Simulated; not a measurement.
# Structure of ScAg₄

ScAg₄ (space group I4/m, No. 87); a = 6.524 Å and c = 4.036 Å. The picture shows the structure after relaxing cell and atoms with PBEsol.

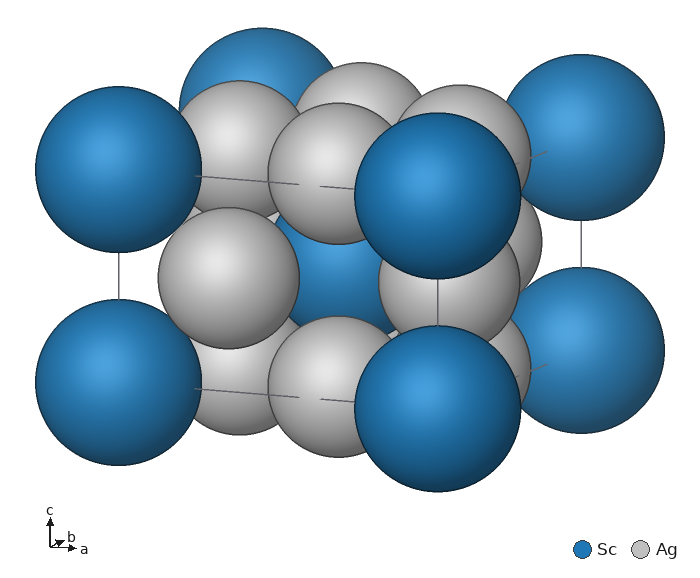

Balls are drawn so that nearest neighbours touch.

Each Sc has twelve Ag neighbours, 2.89–2.92 Å away, at the corners of a cuboctahedron. Each Ag has nine Ag and three Sc neighbours, 2.88–2.92 Å away, at the corners of a cuboctahedron.

The conventional cell holds 2 formula units in 171.8 Å³, which makes a density of 9.21 g/cm³. Whether ScAg₄ takes this structure at room conditions isn't tested here.

Run time: 5.8 min on 1 thread of Arm Neoverse N1, shared host (cell relaxation, PBEsol, ScAg4, 5 atoms, k-mesh 11×11×11, cutoff 420 eV).
